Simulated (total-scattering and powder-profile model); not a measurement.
# A simulated diffractometer scan of InAgP₂S₆

InAgP₂S₆, trigonal, space group P3̄1c (No. 163); a = 6.182 Å and c = 12.957 Å. The scan is simulated, not measured: kinematic lines for Cu Kα₁ and Kα₂ radiation, an instrument's peak width, crystallites of 100 nm and a microstrain of 0.1 %, a background and counting noise; each point is the mean of six steps.

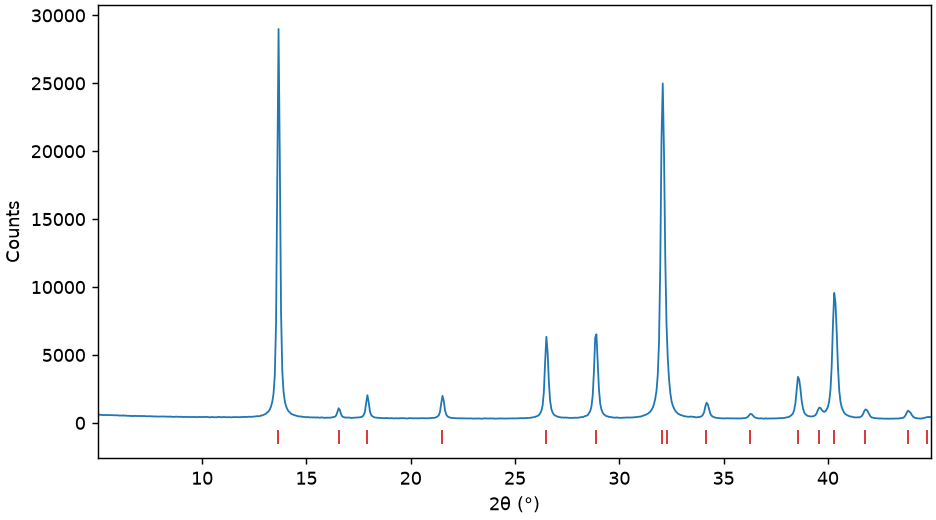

The ticks mark the lines that reach 0.4 % of the strongest. Of the 12 that reach 3 % of the strongest, 11 form maxima of their own and one merges with a neighbour. The highest peak, at 13.67°, is (002) with d = 6.479 Å. Kα₂ sets a second peak of half the height beside each line, 0.10° higher for (114) at 40.3°, where a line is 0.20° wide, so that the two merge.
